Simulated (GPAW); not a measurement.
# Quasiparticle gap of RbCl (Fm-3m) in GPAW

Aim: the G0W0 gap of RbCl (Fm-3m) on PBE, step by step.

Program: GPAW 26.7.0. Level of theory: PBE and many-body steps on it, plane waves. Results are calculated unless marked as measured.

**1. Starting point**

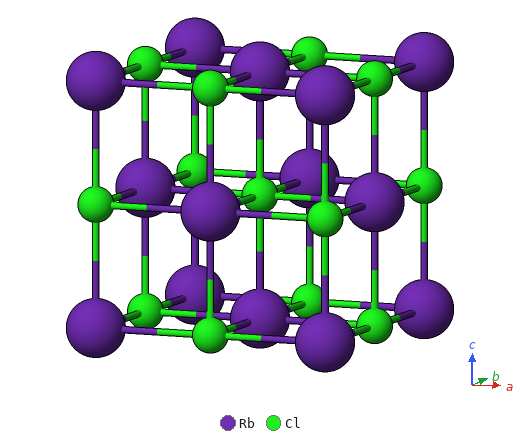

The starting structure, seen slightly off an axis (rubidium purple, chlorine green). This picture shows the conventional cell, with its axes. Some periodic images of atoms are drawn too.

The cell and positions come from the Crystallography Open Database and are kept as given unless a step says otherwise.

**2. Ground state**

This step: GPAW 26.7.0; DFT, PBE, plane waves, PAW.

The ground-state density comes first.

File run.py:

```python
import json
import numpy as np
from gpaw.mpi import world
from ase import Atoms
from gpaw import GPAW, PW, FermiDirac

atoms = Atoms(['Rb', 'Cl'],
    cell=[[0.0000000000, 3.2895000000, 3.2895000000],
      [3.2895000000, 0.0000000000, 3.2895000000],
      [3.2895000000, 3.2895000000, 0.0000000000]],
    scaled_positions=[[0.0000000000, 0.0000000000, 0.0000000000],
      [0.5000000000, 0.5000000000, 0.5000000000]],
    pbc=(True, True, True))
calc = GPAW(mode=PW(450),
    xc='PBE',
    kpts={'size': (6, 6, 6), 'gamma': True},
    occupations=FermiDirac(0.001),
    nbands=-7,
    convergence={'density': 1e-6, 'bands': -3},
    maxiter=100,
    txt='gs.txt')
atoms.calc = calc
res = {'energy': atoms.get_potential_energy()}
kpts = calc.get_ibz_k_points()
res['kpts'] = kpts
res['eigenvalues'] = [calc.get_eigenvalues(kpt=k) for k in range(len(kpts))]
res['n_electrons'] = calc.get_number_of_electrons()
calc.write('gs.gpw')

if world.rank == 0:
    with open('result.json', 'w') as f:
        json.dump(res, f, default=lambda x: x.tolist())
```

Started as:

```bash
mpirun -n 4 gpaw python run.py
```

Numbers of over 12 decimals in the logs are rounded to 6 here.

The program printed:

```text
__  _  _
 | _ |_)|_||  |
 |__||  | ||/\| - 26.7.0

Input parameters:
  mode=PW(ecut=450.000000),
  convergence={'density': 1e-06, 'bands': -3},
  kpts=MonkhorstPack(size=(6, 6, 6), gamma=True),
  maxiter=100,
  nbands=-7,
  occupations=Occupations(name='fermi-dirac', width=0.001, fixmagmom=False),
  xc=XC(name='PBE')
  [... matrices ...]
Diagonalizing LCAO Hamiltonian
Converting LCAO to pw mode

                 Cl

       Rb

Atoms  # Å, Bohr magnetons
|   | symbol |        x |        y |        z |    initial magnetic moments |
| 0 |     Rb | 0.000000 | 0.000000 | 0.000000 | ( 0.0000,  0.0000,  0.0000) |
| 1 |     Cl | 3.289500 | 3.289500 | 3.289500 | ( 0.0000,  0.0000,  0.0000) |

Unit cell  # Å
| periodic |        x |        y |        z |  lengths |    angles |
|      yes | 0.000000 | 3.289500 | 3.289500 | 4.652056 | 60.000000 |
|      yes | 3.289500 | 0.000000 | 3.289500 | 4.652056 | 60.000000 |
|      yes | 3.289500 | 3.289500 | 0.000000 | 4.652056 | 60.000000 |

Number of symmetries: 48
Symmetry operations  # r_c * U_cc + t_c -> r_c
|    | kind |            matrix            |
|  0 |  σ   |  1, 0, 0,  1, 0,-1,  1,-1, 0 |
|  1 |  C2  |  1, 0, 0,  1,-1, 0,  1, 0,-1 |
|  2 |  E   |  1, 0, 0,  0, 1, 0,  0, 0, 1 |
|  3 |  σ   |  1, 0, 0,  0, 0, 1,  0, 1, 0 |
|  4 |  C4  |  1, 0,-1,  1, 0, 0,  1,-1, 0 |
|  5 |  S6  |  1, 0,-1,  1,-1, 0,  1, 0, 0 |
|  6 |  σ   |  1, 0,-1,  0, 1,-1,  0, 0,-1 |
|  7 |  C3  |  1, 0,-1,  0, 0,-1,  0, 1,-1 |
|  8 |  S6  |  1,-1, 0,  1, 0, 0,  1, 0,-1 |
|  9 |  C4  |  1,-1, 0,  1, 0,-1,  1, 0, 0 |
| 10 |  C3  |  1,-1, 0,  0,-1, 1,  0,-1, 0 |
| 11 |  σ   |  1,-1, 0,  0,-1, 0,  0,-1, 1 |
| 12 |  σ   |  0, 1, 0,  1, 0, 0,  0, 0, 1 |
| 13 |  C4  |  0, 1, 0,  0, 1,-1, -1, 1, 0 |
| 14 |  C3  |  0, 1, 0,  0, 0, 1,  1, 0, 0 |
| 15 |  S6  |  0, 1, 0, -1, 1, 0,  0, 1,-1 |
| 16 |  C2  |  0, 1,-1,  1, 0,-1,  0, 0,-1 |
| 17 |  σ   |  0, 1,-1,  0, 1, 0, -1, 1, 0 |
| 18 |  S4  |  0, 1,-1,  0, 0,-1,  1, 0,-1 |
| 19 |  C4  |  0, 1,-1, -1, 1, 0,  0, 1, 0 |
| 20 |  C3  |  0, 0, 1,  1, 0, 0,  0, 1, 0 |
| 21 |  σ   |  0, 0, 1,  0, 1, 0,  1, 0, 0 |
| 22 |  S6  |  0, 0, 1,  0,-1, 1, -1, 0, 1 |
| 23 |  C4  |  0, 0, 1, -1, 0, 1,  0,-1, 1 |
| 24 |  S4  |  0, 0,-1,  1, 0,-1,  0, 1,-1 |
| 25 |  C3  |  0, 0,-1,  0, 1,-1,  1, 0,-1 |
| 26 |  C2  |  0, 0,-1,  0,-1, 0, -1, 0, 0 |
| 27 |  S6  |  0, 0,-1, -1, 0, 0,  0,-1, 0 |
| 28 |  S4  |  0,-1, 1,  1,-1, 0,  0,-1, 0 |
| 29 |  C4  |  0,-1, 1,  0, 0, 1, -1, 0, 1 |
| 30 |  C2  |  0,-1, 1,  0,-1, 0,  1,-1, 0 |
| 31 |  σ   |  0,-1, 1, -1, 0, 1,  0, 0, 1 |
| 32 |  C3  |  0,-1, 0,  1,-1, 0,  0,-1, 1 |
| 33 |  S6  |  0,-1, 0,  0, 0,-1, -1, 0, 0 |
| 34 |  S4  |  0,-1, 0,  0,-1, 1,  1,-1, 0 |
| 35 |  C2  |  0,-1, 0, -1, 0, 0,  0, 0,-1 |
| 36 |  C2  | -1, 1, 0,  0, 1, 0,  0, 1,-1 |
| 37 |  S6  | -1, 1, 0,  0, 1,-1,  0, 1, 0 |
| 38 |  S4  | -1, 1, 0, -1, 0, 1, -1, 0, 0 |
| 39 |  C3  | -1, 1, 0, -1, 0, 0, -1, 0, 1 |
| 40 |  S6  | -1, 0, 1,  0, 0, 1,  0,-1, 1 |
| 41 |  C2  | -1, 0, 1,  0,-1, 1,  0, 0, 1 |
| 42 |  C3  | -1, 0, 1, -1, 1, 0, -1, 0, 0 |
| 43 |  S4  | -1, 0, 1, -1, 0, 0, -1, 1, 0 |
| 44 |  C2  | -1, 0, 0,  0, 0,-1,  0,-1, 0 |
| 45 |  i   | -1, 0, 0,  0,-1, 0,  0, 0,-1 |
| 46 |  σ   | -1, 0, 0, -1, 1, 0, -1, 0, 1 |
| 47 |  C2  | -1, 0, 0, -1, 0, 1, -1, 1, 0 |

BZ-sampling:
  Number of BZ points: 216
  Number of IBZ points: 16

  Monkhorst-Pack size: [6, 6, 6]
  Monkhorst-Pack shift: [0.083333, 0.083333, 0.083333]

K-points  # in reciprocal-cell coordinates
|     |                                coordinates |     weight |
|   0 | (  0.00000000,   0.00000000,   0.00000000) | 0.00462963 |
|   1 | (  0.16666667,   0.16666667,   0.00000000) | 0.02777778 |
|   2 | (  0.16666667,   0.16666667,   0.16666667) | 0.03703704 |
|   3 | (  0.33333333,   0.16666667,   0.16666667) | 0.05555556 |
|   4 | (  0.33333333,   0.33333333,  -0.33333333) | 0.05555556 |
|   5 | (  0.33333333,   0.33333333,   0.00000000) | 0.02777778 |
|   6 | (  0.33333333,   0.33333333,   0.16666667) | 0.11111111 |
|   7 | (  0.33333333,   0.33333333,   0.33333333) | 0.03703704 |
|   8 | (  0.50000000,   0.33333333,  -0.33333333) | 0.11111111 |
|   9 | (  0.50000000,   0.33333333,  -0.16666667) | 0.05555556 |
| ... |                                            |            |
|  15 | (  0.50000000,   0.50000000,   0.50000000) | 0.01851852 |

Plane wave coefficients: 1572
Cutoff: 450.000000 eV

Spin-components: 1 (collinear spins)
Bands:           15
Projectors:      10
Spin-degeneracy: 2
Datatype:        complex128

  Storage: CPU
  Wave functions: 5_648_640 bytes (1_412_160 per core)
  Projectors: 7_908_096 bytes (1_977_024 per core)
  [... matrices ...]
Parallelization:
  kpt:    4
  domain: 1
  band:   1

Density:
  Valence electrons: 16.0
  Components: 1
  Grid points: [24 24 24]
  Charge: 0.0  # |e|

Potential:
  Grid points: [24 24 24]

species:
  Rb:
    name:    Rubidium
    Z:       37.0
    valence: 9
    core:    28
    charge:  0.0  # [|e|]
    compensation charges:
      type: gauss
      rc: 0.38  # [Å]
      lmax: 2
    cutoffs:
      filter: 2.43  # [Å]
      core: 1.99  # [Å]
    projectors
    | kind |    occ | energy [eV] | rcut [Å] |
    |   4s |  2.000 |     -31.879 |    1.376 |
    |   5s |  1.000 |      -2.231 |    1.376 |
    |   4p |  6.000 |     -15.966 |    1.270 |
    |    p |        |      11.245 |    1.270 |
    |    d |        |       0.000 |    1.217 |

    Using partial waves for Rb as LCAO basis

  Cl:
    name:    Chlorine
    Z:       17.0
    valence: 7
    core:    10
    charge:  0.0  # [|e|]
    compensation charges:
      type: gauss
      rc: 0.25  # [Å]
      lmax: 2
    cutoffs:
      filter: 1.40  # [Å]
      core: 1.49  # [Å]
    projectors
    | kind |    occ | energy [eV] | rcut [Å] |
    |   3s |  2.000 |     -20.689 |    0.794 |
    |   3p |  5.000 |      -8.594 |    0.794 |
    |    s |        |       6.523 |    0.794 |
    |    p |        |      18.617 |    0.794 |
    |    d |        |       0.000 |    0.794 |

    Using partial waves for Cl as LCAO basis

Reference energy: -93658.301819  # eV

eigensolver:
  PPCG
  Converge bands: -3
  niter=2

density mixing:
  MSR1-Mixer
  Pratt-step length: 0.05
  Maximum mixing coefficient: 0.75
  Old densities: 10
  SVD Regularization: 0.005
  Good broyden scale: 1.0
  Trust region scale: 1.0
  Backstep threshold: 4.0
  History deletion threshold: 6.0
  Fourier metric: weight=20.0, sigma=0.015

occupation numbers:
  Fermi-Dirac:
    width: 0.0010  # eV

poisson solver:
  ecut: 3600.000000  # eV

xc functional:
  name: PBE with 2 nearest neighbor stencil

Initialization done in: 0.799 s

convergence criteria:
- Maximum integral of absolute [dens]ity change: 1e-06 electrons / valence electron
- Maximum [total energy] change in last 3 cyles: 0.0005 eV / valence electron
- Maximum integral of absolute [eigenst]ate change: 4e-08 eV^2 / valence electron
maximum number of iterations: 100

SCF iterations
|iter     |     time |      energy | eigst |  dens |
|iter:   1|  |   -6.816288 | +1.62 |       |
|iter:   2|  |   -6.766633 | +0.34 | -1.25 |
|iter:   3|  |   -6.586816 | -0.12 | -1.28 |
|iter:   4|  |   -6.594926 | -0.99 | -1.72 |
|iter:   5|  |   -6.598200 | -1.55 | -2.10 |
|iter:   6|  |   -6.598290c| -2.52 | -3.01 |
|iter:   7|  |   -6.598306c| -3.42 | -3.43 |
|iter:   8|  |   -6.598307c| -3.86 | -4.16 |
|iter:   9|  |   -6.598307c| -4.50 | -5.10 |
|iter:  10|  |   -6.598307c| -4.95 | -5.50 |
|iter:  11|  |   -6.598307c| -5.53 | -6.90c|
|iter:  12|  |   -6.598307c| -6.06 | -7.17c|
|iter:  13|  |   -6.598307c| -6.76 | -8.06c|
|iter:  14|  |   -6.598307c| -7.41c| -8.73c|

Converged in 14 steps
SCF loop duration: 2.503 s (0.179 s/step)
Energy contributions relative to reference atoms: (reference = -93658.301819)
  [... matrices ...]
Energy contributions:
  Kinetic:           8.927423
  Coulomb:          -8.360046
  Zero:             -0.049156
  External:          0.000000
  Xc:               -7.116528
  Entropy:          -0.000000
  Spinorbit:         0.000000
  ----------------------------
  Free energy:      -6.598307
  Extrapolated:     -6.598307

dipole moment: (-25.189106, -25.189106, -25.189106)  # |e|*Ang

Fermi level: 1.651
Eigenvalues  # (at kpt = [0.000, 0.000, 0.000])
| band index |      eig [eV] | occ [0-2] |
|          0 |       -24.132 |     2.000 |
|          1 |       -12.213 |     2.000 |
|          2 |        -8.193 |     2.000 |
|          3 |        -8.193 |     2.000 |
|          4 |        -8.193 |     2.000 |
|          5 |        -0.219 |     2.000 |
|          6 |        -0.219 |     2.000 |
|          7 |        -0.219 |     2.000 |
|          8 |         4.786 |     0.000 |
|          9 |         7.767 |     0.000 |
|         10 |         7.767 |     0.000 |
|         11 |         7.767 |     0.000 |
|         12 |         8.739 |     0.000 |
|         13 |         8.739 |     0.000 |
|         14 |        11.890 |     0.000 |

Gap: 5.005 eV
Transition (v -> c):
  (s=0, k=0, n=7, [0.00, 0.00, 0.00]) -> (s=0, k=0, n=8, [0.00, 0.00, 0.00])
No difference between direct/indirect transitions
# Writing to gs.gpw (mode='')
  [... matrices ...]
```

It took 4.7 s on 4 MPI ranks of Arm Neoverse V2, shared host; peak memory 0.62 GiB; 19 s of CPU time.

Numbers from this step:

* total energy: -6.598 eV
* gap: 5.005 eV
* k of the valence top: 0, 0, 0
* k of the conduction bottom: 0, 0, 0
* least direct gap: 5.005 eV

The gap is direct, at Γ.

**3. Bands along the symmetry lines**

The cheap functional maps the bands first; the places of the edges decide which points the dearer methods must see.

File run.py:

```python
import json
import numpy as np
from gpaw.mpi import world
from gpaw import GPAW

path = [[0.000000, 0.000000, 0.000000],
    [0.062500, 0.000000, 0.062500],
    [0.125000, 0.000000, 0.125000],
    [0.187500, 0.000000, 0.187500],
    [0.250000, 0.000000, 0.250000],
    [0.312500, 0.000000, 0.312500],
    [0.375000, 0.000000, 0.375000],
    [0.437500, 0.000000, 0.437500],
    [0.500000, 0.000000, 0.500000],
    [0.515625, 0.031250, 0.515625],
    [0.531250, 0.062500, 0.531250],
    [0.546875, 0.093750, 0.546875],
    [0.562500, 0.125000, 0.562500],
    [0.578125, 0.156250, 0.578125],
    [0.593750, 0.187500, 0.593750],
    [0.609375, 0.218750, 0.609375],
    [0.625000, 0.250000, 0.625000],
    [0.375000, 0.375000, 0.750000],
    [0.328125, 0.328125, 0.656250],
    [0.281250, 0.281250, 0.562500],
    [0.234375, 0.234375, 0.468750],
    [0.187500, 0.187500, 0.375000],
    [0.140625, 0.140625, 0.281250],
    [0.093750, 0.093750, 0.187500],
    [0.046875, 0.046875, 0.093750],
    [0.000000, 0.000000, 0.000000],
    [0.062500, 0.062500, 0.062500],
    [0.125000, 0.125000, 0.125000],
    [0.187500, 0.187500, 0.187500],
    [0.250000, 0.250000, 0.250000],
    [0.312500, 0.312500, 0.312500],
    [0.375000, 0.375000, 0.375000],
    [0.437500, 0.437500, 0.437500],
    [0.500000, 0.500000, 0.500000],
    [0.500000, 0.468750, 0.531250],
    [0.500000, 0.437500, 0.562500],
    [0.500000, 0.406250, 0.593750],
    [0.500000, 0.375000, 0.625000],
    [0.500000, 0.343750, 0.656250],
    [0.500000, 0.312500, 0.687500],
    [0.500000, 0.281250, 0.718750],
    [0.500000, 0.250000, 0.750000],
    [0.500000, 0.218750, 0.718750],
    [0.500000, 0.187500, 0.687500],
    [0.500000, 0.156250, 0.656250],
    [0.500000, 0.125000, 0.625000],
    [0.500000, 0.093750, 0.593750],
    [0.500000, 0.062500, 0.562500],
    [0.500000, 0.031250, 0.531250],
    [0.500000, 0.000000, 0.500000]]
calc = GPAW('gs.gpw').fixed_density(kpts=path,
    symmetry='off',
    nbands=18,
    convergence={'bands': 14},
    txt='bands.txt')
res = {}
kpts = calc.get_ibz_k_points()
res['kpts'] = kpts
res['eigenvalues'] = [calc.get_eigenvalues(kpt=k) for k in range(len(kpts))]
res['n_electrons'] = calc.get_number_of_electrons()

if world.rank == 0:
    with open('result.json', 'w') as f:
        json.dump(res, f, default=lambda x: x.tolist())
```

Started as:

```bash
mpirun -n 4 gpaw python run.py
```

The program printed:

```text
Diagonalizing LCAO Hamiltonian
Converting LCAO to pw mode
convergence criteria:
- Maximum integral of absolute [eigenst]ate change: 4e-08 eV^2 / valence electron
maximum number of iterations: 100

SCF iterations
|iter     |     time |      energy | eigst |  dens |
|iter:   1|  |             | +2.04 |       |
|iter:   2|  |             | +1.05 |       |
|iter:   3|  |             | +0.09 |       |
[...]
|iter:   9|  |             | -5.95 |       |
|iter:  10|  |             | -6.91 |       |
|iter:  11|  |             | -7.55c|       |
SCF steps: 11
  __  _  _
 | _ |_)|_||  |
 |__||  | ||/\| - 26.7.0

Input parameters:
  mode=PW(ecut=450.000000),
  convergence={'bands': 14},
  gpts=array([24, 24, 24]),
  kpts=KPoints(kpts=array([[0.      , 0.      , 0.      ],
         [0.0625  , 0.      , 0.0625  ],
         [0.125   , 0.      , 0.125   ],
         [0.1875  , 0.      , 0.1875  ],
[...]
[0.515625, 0.03125 , 0.515625],
[...]
[0.546875, 0.09375 , 0.546875],
[...]
[0.578125, 0.15625 , 0.578125],
[...]
[0.609375, 0.21875 , 0.609375],
[...]
[0.328125, 0.328125, 0.65625 ],
[...]
[0.234375, 0.234375, 0.46875 ],
[...]
[0.140625, 0.140625, 0.28125 ],
[...]
[0.046875, 0.046875, 0.09375 ],
[...]
[0.5     , 0.0625  , 0.5625  ],
         [0.5     , 0.03125 , 0.53125 ],
         [0.5     , 0.      , 0.5     ]])),
  maxiter=100,
  nbands=18,
  occupations=Occupations(name='fermi-dirac', width=0.001, fixmagmom=False),
  parallel={},
  symmetry=Symmetry(point_group=False, time_reversal=False),
  xc=XC(name='PBE')
  [... matrices ...]
timing:  # [seconds]
  Total: 0.022  # ━━━━━━━━━━━━━━━━━━━━━━━━━━━━━━━━━━━━━━━━━━━━━━━━━━━━━━━━━━━
```

It took 7.3 s on 4 MPI ranks; peak memory 0.67 GiB.

This step gave:

```yaml
gap: 5.005 eV
k_of_the_valence_top: 0, 0, 0
k_of_the_conduction_bottom: 0, 0, 0
least_direct_gap: 5.005 eV
```

The gap is 5.005 eV, as in the run before at this level.

Electronic bands along the path, in eV, zero at the top of the highest filled band; v1 is the highest filled band, c1 the lowest empty one:

```tsv
point	v4	v3	v2	v1	c1	c2	c3	c4
Γ	-7.97	0.00	0.00	0.00	5.01	7.99	7.99	7.99
X	-8.07	-0.32	-0.10	-0.10	6.21	8.07	9.72	10.05
U	-8.03	-0.40	-0.28	-0.22	6.95	8.72	9.06	9.75
jump to K	-8.03	-0.40	-0.28	-0.22	6.95	8.72	9.06	9.75
Γ	-7.97	0.00	0.00	0.00	5.01	7.99	7.99	7.99
L	-7.95	-0.86	-0.34	-0.34	7.75	7.98	10.16	10.16
W	-7.96	-0.44	-0.24	-0.24	7.67	7.67	9.34	9.37
X	-8.07	-0.32	-0.10	-0.10	6.21	8.07	9.72	10.05
```

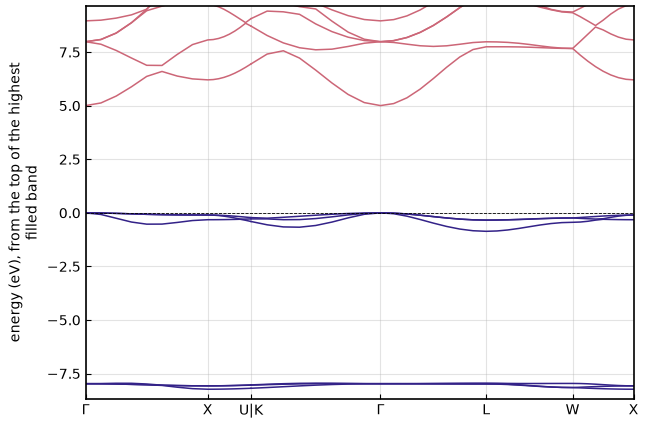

Electronic bands along the path; lines of filled and empty bands in two colours.

**4. Empty states on the mesh, 4×4×4 mesh, 306 bands**

The sums over transitions need many empty states on a uniform mesh; this step solves for them.

File run.py:

```python
import json
import numpy as np
from gpaw.mpi import world
from gpaw import GPAW

calc = GPAW('gs.gpw').fixed_density(kpts={'size': (4, 4, 4), 'gamma': True},
    parallel={'domain': 1, 'band': 1},
    txt='nscf.txt')
calc.diagonalize_full_hamiltonian(nbands=306)
calc.write('full.gpw', mode='all')
res = {}
kpts = calc.get_ibz_k_points()
res['kpts'] = kpts
res['eigenvalues'] = [calc.get_eigenvalues(kpt=k) for k in range(len(kpts))]
res['n_electrons'] = calc.get_number_of_electrons()

if world.rank == 0:
    with open('result.json', 'w') as f:
        json.dump(res, f, default=lambda x: x.tolist())
```

Started as:

```bash
mpirun -n 4 gpaw python run.py
```

The program printed:

```text
Diagonalizing LCAO Hamiltonian
Converting LCAO to pw mode
convergence criteria:
- Maximum integral of absolute [eigenst]ate change: 4e-08 eV^2 / valence electron
maximum number of iterations: 100

SCF iterations
|iter     |     time |      energy | eigst |  dens |
|iter:   1|  |             | +1.68 |       |
|iter:   2|  |             | +0.43 |       |
|iter:   3|  |             | -0.24 |       |
[...]
|iter:  13|  |             | -6.77 |       |
|iter:  14|  |             | -7.33 |       |
|iter:  15|  |             | -7.67c|       |
SCF steps: 15
  __  _  _
 | _ |_)|_||  |
 |__||  | ||/\| - 26.7.0

Input parameters:
  mode=PW(ecut=450.000000),
  convergence={'density': 1e-06, 'bands': -3},
  gpts=array([24, 24, 24]),
  kpts=MonkhorstPack(size=(4, 4, 4), gamma=True),
  maxiter=100,
  nbands=15,
  occupations=Occupations(name='fermi-dirac', width=0.001, fixmagmom=False),
  parallel={'domain': 1, 'band': 1},
  xc=XC(name='PBE')
Matrix size: 1523x1523
# Writing to full.gpw (mode='all')
  [... matrices ...]

timing:  # [seconds]
  Total: 7.004  # ━━━━━━━━━━━━━━━━━━━━━━━━━━━━━━━━━━━━━━━━━━━━━━━━━━━━━━━━━━━
```

The job ended after 10 s (4 MPI ranks; peak memory 1.4 GiB).

Numbers from this step:

| Item | Value |
| --- | --- |
| gap | 5.005 eV |
| k of the valence top | 0, 0, 0 |
| k of the conduction bottom | 0, 0, 0 |
| least direct gap | 5.005 eV |
| k points computed | 8 |
| lowest point of the top converged band, above the valence top | 146.2316 eV |

On this mesh the gap is 5.005 eV.

(Part 1 of 2 ends here.)

[Paths, hosts, dates, memory and timing lines, banners, echoed tables and standing remarks are left out of the program output.]

[Logs are printed without paths, hosts, clocks, repeated set-up lines and the standing remarks that a program may print on its own settings, such as how far it seeks lower states.]

[Runs of the session that timed out or met a known fault of the program may be left out.]

[Hosts, paths, dates, database ids (printed as entryN), source tags and the programs' standing remarks are cut or masked in the printed files.]
